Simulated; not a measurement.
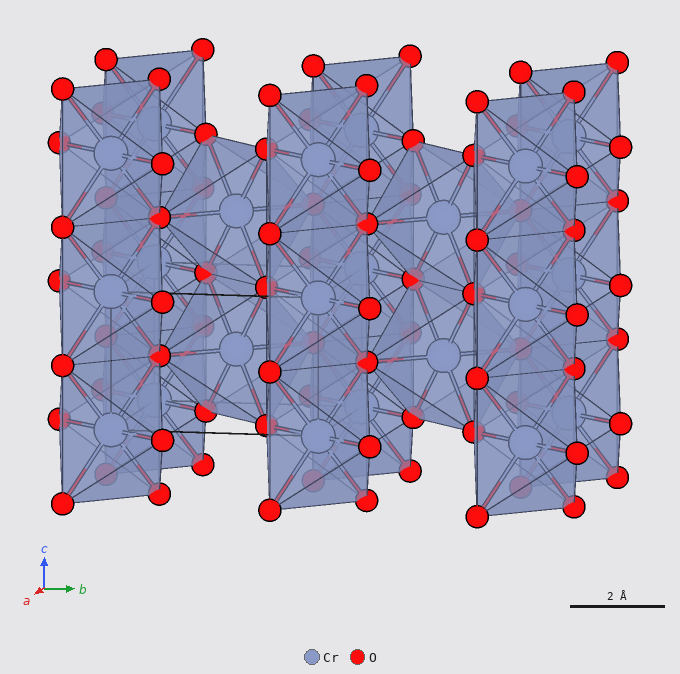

Figure 1. The structure as given in the input (polyhedral view of the cell of the calculation, repeated 1 × 2 × 2, seen slightly off an axis; polyhedra are completed across the faces of the cell).

**CrO2: single-point calculation**

The run: single-point calculation of CrO2 (Pnnm, 6 atoms in the cell). Method and program: DFT PBE, scalar-relativistic, plane waves, PAW, spin-polarised.

The structure derives from a Materials Project entry. It belongs to a series of runs on one base structure; here: structure listed in a database for this formula (Pnnm, No. 58). Figures and captions count atoms from 1; the log counts them from 0 in places.

The input:
```yaml
crystal:
  lattice:
    - [4.4480510066, 0.0, 0.0]
    - [0.0, 4.5292350067, 0.0]
    - [0.0, 0.0, 2.985964]
  atoms:
    - { symbol: Cr, position: [0.5, 0.5, 0.5], spin: 3.0 }
    - { symbol: Cr, position: [0.0, 0.0, 0.0], spin: 3.0 }
    - { symbol: O, position: [0.792969, 0.189817, 0.5] }
    - { symbol: O, position: [0.207031, 0.810183, 0.5] }
    - { symbol: O, position: [0.707031, 0.689817, 0.0] }
    - { symbol: O, position: [0.292969, 0.310183, 0.0] }
basis:
  ecutwfc: 420
kpoints:
  mp_grid: { grid: [4, 4, 6] }
hamiltonian:
  xc: pbe
scf:
  occupations: { method: gaussian, width: 0.1 }
  lower_state_search: "off"
output:
  forces: true
  stress: true
  eigenvalues: true
  populations: true
magnetization:
  spin_polarized: true
```

Run as:
```bash
dft run input.yaml --threads 1 --pin off --max-ram 2560MiB --backend cpu --events-out ev --progress --plain --runs-dir out
```

The program's output:
```
Engine: dft, x86_64-unknown-linux-gnu
Pseudopotentials: kind: paw
Pseudopotential: Cr, paw, valence charge 14, recommended cutoff 420 eV (normal), Cr.paw
Pseudopotential: O, paw, valence charge 6, recommended cutoff 420 eV (normal), O.paw
Functional definition: PBE
  parameter kappa = 0.804
  parameter beta = 0.06672455060314922
  exchange = pbe_x(kappa = kappa, mu = beta*pi^2/3)
  correlation = pbe_c(beta = beta)
Crystal: 6 atoms, lattice volume = 60.156 Å³
Basis set: ecut = 420 eV, 1173 PW (Γ), exchange–correlation on 60×64×40 points (8 copies of the dense FFT grid, shifted against one another)
Bands: 35, of which v1, the nominal top of the filled ones, is band 26 counted from 1 (25 counted from 0)
Symmetry: 8 space group operations
Space group: Pnnm (ITA 58), of the structure as read, at distance tolerance 3.9e-5 Å
Magnetic group: BNS 58.393 (UNI 491), of the structure as read, at distance tolerance 3.9e-5 Å
k-points: 36 of 96
Non-local potential: Cr, projectors of the file, l = 0: 3, l = 1: 2, l = 2: 3, l = 3: 1
Non-local potential: O, projectors of the file, l = 0: 2, l = 1: 2, l = 2: 1
PAW form: soft (Blöchl's): semilocal exchange-correlation on the pseudo side does not see the compensation charge
PAW one-centre angular grid: Cr, 590 points (default); XC on 64 Gauss nodes
PAW one-centre angular grid: O, 110 points (default); XC on 64 Gauss nodes
Initial density: superposition of atomic densities (chi_scale 0.1, normalization cell, long waves kept (reshape's long-wave potential 0.00 eV rms))
Starting moments: Σ|m| = 6 μB on 2 of 6 sites
Initial wavefunctions: pseudopotential atomic-orbital guess
Functional: x = pbe(κ = 0.804, μ = 0.2195149727645171), c = pbe(β = 0.06672455060314922)
SCF iter   1: F=—  HF=-9026.507102 eV  |F-HF|=—  |Δ(HF+E_count)|=         —  Δρ=6.65e-2 (↑6.65e-2 ↓4.97e-2)  dr2=5.85e0  dr2_m=5.58e-1  M=4.000 μB ∫|m|=4.754 μB  β_m=0.30  ethr=3.10e-3  ⟨swp⟩=5.1  Hψ=8146  notcnv=0
preconditioner: auto → Kerker (q_TF=auto, 2.663 Å⁻¹)  [metal: Δε(μ)=0.041 eV  Ē_g=10.612 eV  σ=0.100 eV  W_gap=0.23  n_scr=18 (ndim 8)  ℏωp=28.7 eV  f_vac=0.000  D(μ)=2.47/eV (n_scr^D=18)]
spin=Collinear: Kerker preconditioning applied to the charge; magnetization (m = ρ↑ − ρ↓) channel mixes plain (no charge-response kernel on spin).
SCF iter   2: F=—  HF=-9026.221241 eV  |F-HF|=—  |Δ(HF+E_count)|=   2.86e-1  Δρ=3.38e-2 (↑3.38e-2 ↓2.67e-2)  dr2=3.66e-1  dr2_m=3.08e-1  M=4.000 μB ∫|m|=5.002 μB  β_m=0.30  ethr=3.10e-3  ⟨swp⟩=2.8  Hψ=5113  notcnv=0  defer=72
Mixer restart at iter 2: flushing history
spin-set hold released at iteration 2 (the charge has settled, or the pull on large starting moments outlasts its swing): the magnetisation degrees of freedom join the quasi-Newton model from the next iteration; the mixer history was flushed
SCF iter   3: F=—  HF=-9026.433713 eV  |F-HF|=—  |Δ(HF+E_count)|=   2.12e-1  Δρ=2.51e-2 (↑2.51e-2 ↓1.95e-2)  dr2=2.39e-1  dr2_m=1.59e-1  M=4.000 μB ∫|m|=4.970 μB  β_m=0.65  ethr=7.03e-4  ⟨swp⟩=1.5  Hψ=2911  notcnv=0  defer=72
SCF iter   4: F=—  HF=-9026.695209 eV  |F-HF|=—  |Δ(HF+E_count)|=   2.61e-1  Δρ=6.61e-3 (↑6.61e-3 ↓6.37e-3)  dr2=8.49e-2  dr2_m=2.06e-3  M=4.000 μB ∫|m|=4.891 μB  β_m=0.54  ethr=4.59e-4  ⟨swp⟩=2.2  Hψ=4640  notcnv=0  defer=72
SCF iter   5: F=—  HF=-9026.686779 eV  |F-HF|=—  |Δ(HF+E_count)|=   8.43e-3  Δρ=2.78e-3 (↑2.78e-3 ↓2.12e-3)  dr2=8.39e-3  dr2_m=1.44e-3  M=4.000 μB ∫|m|=4.858 μB  β_m=0.77  ethr=1.63e-4  ⟨swp⟩=2.0  Hψ=3369  notcnv=0  defer=72
SCF iter   6: F=—  HF=-9026.691264 eV  |F-HF|=—  |Δ(HF+E_count)|=   4.49e-3  Δρ=1.00e-3 (↑7.27e-4 ↓1.00e-3)  dr2=2.24e-3  dr2_m=5.55e-5  M=4.000 μB ∫|m|=4.838 μB  β_m=0.89  ethr=1.61e-5  ⟨swp⟩=2.3  Hψ=3940  notcnv=0  defer=72
SCF iter   7: F=—  HF=-9026.691788 eV  |F-HF|=—  |Δ(HF+E_count)|=   5.24e-4  Δρ=2.13e-4 (↑2.13e-4 ↓2.13e-4)  dr2=1.99e-4  dr2_m=1.41e-6  M=4.000 μB ∫|m|=4.826 μB  β_m=0.94  ethr=4.31e-6  ⟨swp⟩=2.2  Hψ=3130  notcnv=0  defer=72
SCF iter   8: F=—  HF=-9026.691865 eV  |F-HF|=—  |Δ(HF+E_count)|=   7.74e-5  Δρ=1.55e-4 (↑1.55e-4 ↓1.04e-4)  dr2=2.91e-5  dr2_m=1.00e-6  M=4.000 μB ∫|m|=4.822 μB  β_m=0.97  ethr=3.82e-7  ⟨swp⟩=2.1  Hψ=3481  notcnv=0  defer=72
SCF iter   9: F=—  HF=-9026.691754 eV  |F-HF|=—  |Δ(HF+E_count)|=   1.12e-4  Δρ=3.72e-5 (↑3.04e-5 ↓3.72e-5)  dr2=1.97e-6  dr2_m=5.43e-8  M=4.000 μB ∫|m|=4.822 μB  β_m=0.97  ethr=5.59e-8  ⟨swp⟩=2.4  Hψ=4097  notcnv=0  defer=72
SCF iter  10: F=—  HF=-9026.691755 eV  |F-HF|=—  |Δ(HF+E_count)|=   1.12e-6  Δρ=2.55e-5 (↑2.55e-5 ↓1.52e-5)  dr2=9.77e-7  dr2_m=1.97e-8  M=4.000 μB ∫|m|=4.822 μB  β_m=0.98  ethr=3.78e-9  ⟨swp⟩=2.0  Hψ=3692  notcnv=0  defer=72
SCF iter  11: F=-9026.691755 eV  HF=-9026.691755 eV  |F-HF|=2.27e-9  |Δ(HF+E_count)|=   5.85e-8  Δρ=4.84e-6 (↑4.84e-6 ↓2.70e-6)  dr2=2.54e-8  dr2_m=1.30e-9  M=4.000 μB ∫|m|=4.822 μB  ethr=1.92e-10  ⟨swp⟩=8.4  Hψ=9468  notcnv=0
SCF 1 converged in 11 iterations: F = -9026.691755 eV  dr2 = 2.54e-8
  greatest PAW one-centre occupation: 1.000 electrons in one spin orbital (limit 2), on the Cr atom at site 0 (counted from 0), in its partial waves of l = 0
```

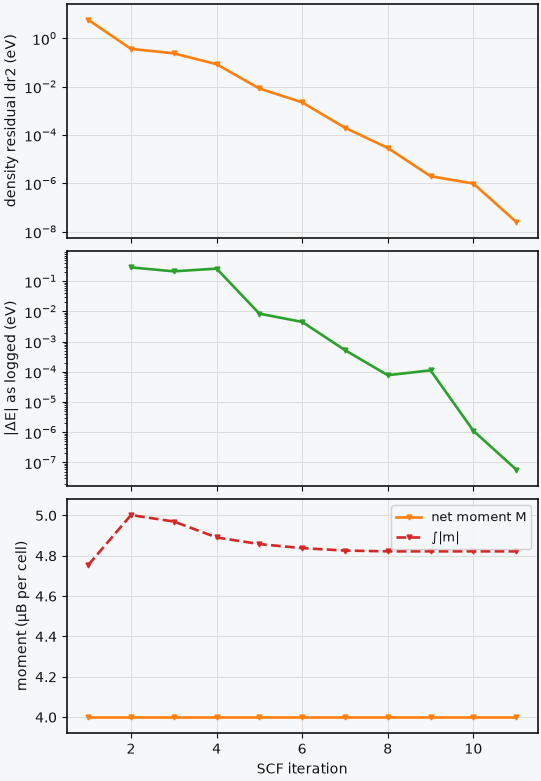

Figure 2. Convergence of the self-consistent field: density residual dr2, size of the energy change and magnetic moment against the SCF iteration. The residual falls at every step. The net moment stays at 4.0 μB per cell.

```
SCF converged after 11 iterations
Magnetization: 4.0000 μB (28.0000 up, 24.0000 down)
Absolute magnetization: 4.8217 μB (∫|ρ↑−ρ↓|, with the PAW one-centre terms)
Spin contamination: 0.1425 ħ² per cell (⟨S²⟩ above its minimum at these occupations)
Per-site moments (μB) at R_I (Å): [(1.7857682885245025, 0.7904405580165951), (1.7857682885245016, 0.7904405580165951), (-0.08862908999513382, 0.7904405580165951), (-0.08862908999513365, 0.7904405580165951), (-0.08862908999513372, 0.7904405580165951), (-0.08862908999513391, 0.7904405580165951)]
Free energy (F): -9026.691755 eV
Harris-Foulkes:  -9026.691755 eV  (|F-HF|=2.27e-9)
Internal energy: -9026.682073 eV  (E = F + TS)
E sigma→0 (E₀):  -9026.686914 eV
Entropy (-TS):   -0.009681 eV (-1.614 meV/atom)
Fermi energy:    9.803345 eV
--- Per-component energies (eV) ---
  E_band       = -544.032449
  E_kinetic    = 1370.129772
  E_local      = -4515.705240  (includes V_loc(G=0)·N_el)
  E_nonlocal   = 344.698158
  E_hartree    = 1796.335004
  E_xc         = -569.935400
  E_vxc        = -726.820558  (∫ρ·V_xc dr)
  E_paw        = -3015.676812  (= ΣΔE_a)
  E_vpaw       = -609.009860  (= ΣTr[D̂ρ^β])
  E_aug_tail   = 0.010692  (compensation charges beyond the density's cutoff)
  E_ewald      = -4436.538246
  E_smearing   = -0.009681  (= −TS)
  E_closure    = 0.000000  (closes the sum)
  Σ components = -9026.691755   (vs F -9026.691755, Δ=0.00e0)
--- Forces (eV/Å), atoms counted from 1 ---
  atom   1  Cr     0.00000000     0.00000000     0.00000000
  atom   2  Cr     0.00000000    -0.00000000     0.00000000
  atom   3  O      0.27080251    -0.15986677     0.00000000
  atom   4  O     -0.27080251     0.15986677     0.00000000
  atom   5  O     -0.27080251    -0.15986677     0.00000000
  atom   6  O      0.27080251     0.15986677     0.00000000
  max |Σ_I F_I| component: 1.11e-16 eV/Å
--- Stress (GPa, compression-positive) ---
       -8.189822       0.000000       0.000000
        0.000000      -8.540833       0.000000
        0.000000       0.000000     -12.929233
  P = ⅓ Tr σ = -9.8866 GPa (-98.866 kbar)
--- Band table (eV; the first three rows and the last of 72) ---
  k-point 0 ↑: bands = ["-63.6356", "-63.6315", "-35.0090", "-35.0088", "-34.9056", "-34.9038", "-34.8331", "-34.8212", "-9.5225", "-7.9379", "-7.5790", "-7.5617", "2.6044", "3.2871", "3.8249", "4.8381", "4.8425", "6.1254", "6.3447", "6.5360", "8.2479", "8.2665", "8.6281", "8.6786", "8.6888", "8.7092", "8.7191", "8.7713", "9.2724", "10.7597", "10.9676", "13.3018", "13.3053", "14.2557", "16.9096"]
  k-point 1 ↑: bands = ["-63.6330", "-63.6294", "-35.0058", "-35.0056", "-34.9013", "-34.8999", "-34.8628", "-34.8526", "-9.2936", "-7.8826", "-7.6229", "-7.6085", "2.9388", "3.4993", "4.1211", "4.6053", "4.6686", "5.7425", "6.5962", "6.7334", "6.9462", "7.5899", "7.6694", "8.5747", "8.8393", "8.8974", "9.1113", "9.6484", "9.6699", "10.7641", "11.2003", "12.8895", "12.9088", "13.8766", "17.7404"]
  k-point 2 ↑: bands = ["-63.6275", "-63.6255", "-34.9995", "-34.9994", "-34.9214", "-34.9156", "-34.8927", "-34.8919", "-8.7280", "-7.8630", "-7.7114", "-7.7036", "3.6802", "3.8982", "4.5693", "4.6767", "4.7318", "4.9689", "5.5735", "6.4550", "6.5826", "7.1641", "7.2367", "7.5946", "8.9130", "9.1813", "9.3304", "10.2798", "10.2889", "10.3865", "11.7322", "12.4701", "12.4970", "12.9170", "19.6224"]
  k-point 35 ↓: bands = ["-61.3163", "-61.3163", "-32.9479", "-32.9479", "-32.6021", "-32.6021", "-32.5322", "-32.5322", "-8.0896", "-8.0896", "-8.0013", "-8.0013", "3.8617", "3.8617", "4.0964", "4.0964", "5.4099", "5.4099", "6.1589", "6.1589", "7.6025", "7.6025", "8.2923", "8.2923", "11.1915", "11.1915", "11.8285", "11.8285", "12.0068", "12.0068", "13.4287", "13.4287", "13.7985", "13.7985", "21.2009"]
--- Löwdin populations: 6 sites ---
  site symbol       q [e]    m [muB]
     0     Cr     12.6850     2.1625
     1     Cr     12.6850     2.1625
     2      O      6.5998    -0.1010
     3      O      6.5998    -0.1010
     4      O      6.5998    -0.1010
     5      O      6.5998    -0.1010
  spilling = 0.004437 (of n_electrons = 52.000000)
```

File populations.tsv:
```
# site	symbol	l	j	q_up	q_dn
# orbitals = lowdin
# n_electrons = 52.000000
# spilling = 0.004437
0	Cr	0_3S	-	0.995728	0.995788
0	Cr	0_4S	-	0.206217	0.180385
0	Cr	1_3P	-	2.994535	2.994941
0	Cr	2_3D	-	3.227253	1.090141
1	Cr	0_3S	-	0.995728	0.995788
1	Cr	0_4S	-	0.206217	0.180385
1	Cr	1_3P	-	2.994535	2.994941
1	Cr	2_3D	-	3.227253	1.090141
2	O	0_2S	-	0.887369	0.886464
2	O	1_2P	-	2.362023	2.463971
3	O	0_2S	-	0.887369	0.886464
3	O	1_2P	-	2.362023	2.463971
4	O	0_2S	-	0.887369	0.886464
4	O	1_2P	-	2.362023	2.463971
5	O	0_2S	-	0.887369	0.886464
5	O	1_2P	-	2.362023	2.463971
```

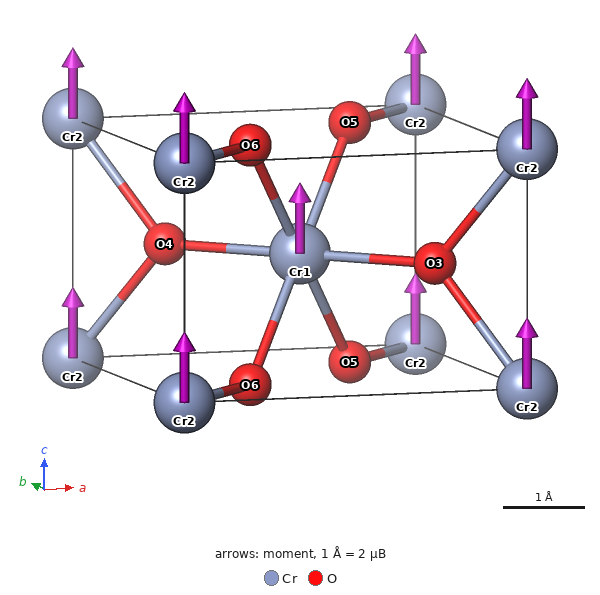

Figure 3. Magnetic moments of the sites as pink arrows (ball-and-stick view of the cell of the calculation, seen slightly off an axis; atoms are numbered from 1 in the order of the input); small moments hardly show. The run is collinear, so the axis drawn is arbitrary. Site moments: Cr1, Cr2 (1.79 μB); all 4 O atoms (−0.09 μB). They are counted near the atoms and needn't add up to the moment of the cell.

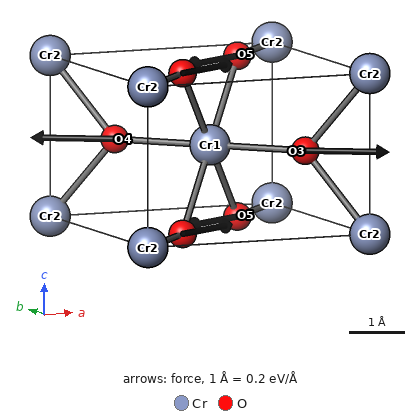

Figure 4. Forces on the atoms as black arrows (ball-and-stick view of the cell of the calculation, seen slightly off an axis; atoms are numbered from 1 in the order of the input). The largest act on all 4 O atoms (0.31 eV/Å). The geometry is not a stationary point of this energy.

Key numbers:

| quantity | value |
| --- | --- |
| outcome | converged |
| space group (tolerance 0.01 Å) | Pnnm (58) |
| electrons treated | 52 |
| free energy | −9026.6918 eV |
| Fermi energy | 9.803 eV |
| gap on the k-point mesh | none (metallic) |
| net moment of the cell | 4.00 μB |
| integrated absolute moment | 4.82 μB |
| pressure | −9.89 GPa |
| largest force (length of the vector) | 0.314 eV/Å |
| hardware | 1 thread of Intel Xeon (Granite Rapids), 192 GiB of memory available, shared host |
| wall time | 5.4 s |
| peak memory | 0.42 GiB |

Remarks:

The cell is under a tension of 9.9 GPa at this level, so it is not at its equilibrium volume.
